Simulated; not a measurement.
**Single-point calculation, with input and output: C3H6N (charge +1)**

System: C3H6N, charge +1.
Method: RKS wB97M-V/def2-TZVPP.

The geometry comes from this level: PBE0-D4/def2-TZVP.

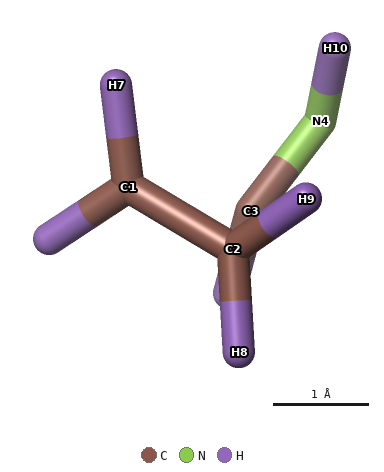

**Figure 1.** The input geometry (stick view, seen at a tilt; atoms are numbered from 1 in the order of the input). Bond lengths as drawn: C–C 1.38 Å, C–H 1.08 to 1.09 Å, C–N 1.24 Å and H–N 1.02 Å.

The input:
```yaml
crystal:
  periodic: [false, false, false]
  atoms:
    - {symbol: C, position_ang: [-0.439105, 0.417725, -0.459635]}
    - {symbol: C, position_ang: [-0.379471, 0.060584, 0.869196]}
    - {symbol: C, position_ang: [0.649473, -1.013471, -0.179078]}
    - {symbol: N, position_ang: [1.880206, -0.874904, -0.197096]}
    - {symbol: H, position_ang: [-1.192224, -0.002379, -1.121171]}
    - {symbol: H, position_ang: [0.122935, -1.936268, -0.403576]}
    - {symbol: H, position_ang: [0.165640, 1.227403, -0.853577]}
    - {symbol: H, position_ang: [-1.084115, -0.650755, 1.292010]}
    - {symbol: H, position_ang: [0.273968, 0.577927, 1.563350]}
    - {symbol: H, position_ang: [2.273027, 0.038852, 0.030864]}
basis:
  gaussian: {orbitals: def2-TZVPP}
total_charge: 1
hamiltonian: {xc: {name: wB97M-V}}
```

Machine: 2 threads of Arm Neoverse V1, 23 GiB of memory available, shared host.

Launched with:
```bash
dft run in.yaml --threads 2 --pin off --events-out ev --progress --plain --max-ram 4352MiB
```

Output:
```
Functional definition: wB97M-V
  name "wB97M-V"
  cite "Mardirossian & Head-Gordon, J. Chem. Phys. 144, 214110 (2016) doi:10.1063/1.4952647"
  cite "Becke, J. Chem. Phys. 107, 8554 (1997) doi:10.1063/1.475007"
  cite "Vydrov & Van Voorhis, J. Chem. Phys. 133, 244103 (2010) doi:10.1063/1.3521275"
  # Of w^i u^j: cxij and so on, Table III.
  parameter omega = 0.3/bohr
  parameter cx = 0.15
  parameter cx01 = 1.007
  parameter cx10 = 0.259
  parameter css00 = 0.443
  parameter css04 = -1.437
  parameter css10 = -4.535
  parameter css20 = -3.390
  parameter css43 = 4.278
  parameter cos00 = 1.000
  parameter cos10 = 1.358
  parameter cos20 = 2.924
  parameter cos21 = -8.812
  parameter cos60 = -1.390
  parameter cos61 = 9.142
  parameter b = 6.0
  parameter c = 0.01
  gx(w, u) = 1 - cx + cx01*u + cx10*w
  gss(w, u) = css00 + css04*u^4 + css10*w + css20*w^2 + css43*w^4*u^3
  gos(w, u) = cos00 + cos10*w + (cos20 + cos21*u)*w^2 + (cos60 + cos61*u)*w^6
  exchange = spin_sum(e_x_unif_sr(omega)*gx(b97_w, b97_u_x)) + cx*exact_x_sr(omega) + exact_x_lr(omega)
  correlation = spin_sum(e_c_pw_mod_same_spin*gss(b97_w, b97_u_same))
      + integral(e_c_pw_mod_opposite_spin*gos(b97_w_opposite, b97_u_opposite)) + vv10(b, c)
1049 factors; their error is unknown
273 factors; integrals over basis functions are off by at most 7.8e-6 eV
mean field evaluation 1: about -4681.6985 eV, gradient 5.6e1 eV
mean field evaluation 2: about -4684.5137 eV, gradient 4.3e1 eV
mean field evaluation 4: about -4688.1693 eV, gradient 2.5e0 eV
mean field evaluation 8: about -4688.1966 eV, gradient 6.2e-2 eV
mean field evaluation 16: about -4688.1807 eV, gradient 2.6e-5 eV
mean field -4688.18067560 eV, -172.2874620655 hartree, gradient 2.6e-5 eV, S^2 0.000000; 0 other end points of the search recorded, 0 dependent functions left out
reference -4688.18071668 eV, -172.2874635749 hartree; 15, 15 occupied and 193, 193 virtual orbitals, 1049 factors
Total energy: -4688.18071668 eV, -172.2874635749 hartree
```

Results in brief:

- outcome: converged
- total energy: −4688.1807 eV
- SCF solution under orbital rotations: stable
- wall time: 11 s (CPU time 19 s)
- peak memory: 0.41 GiB
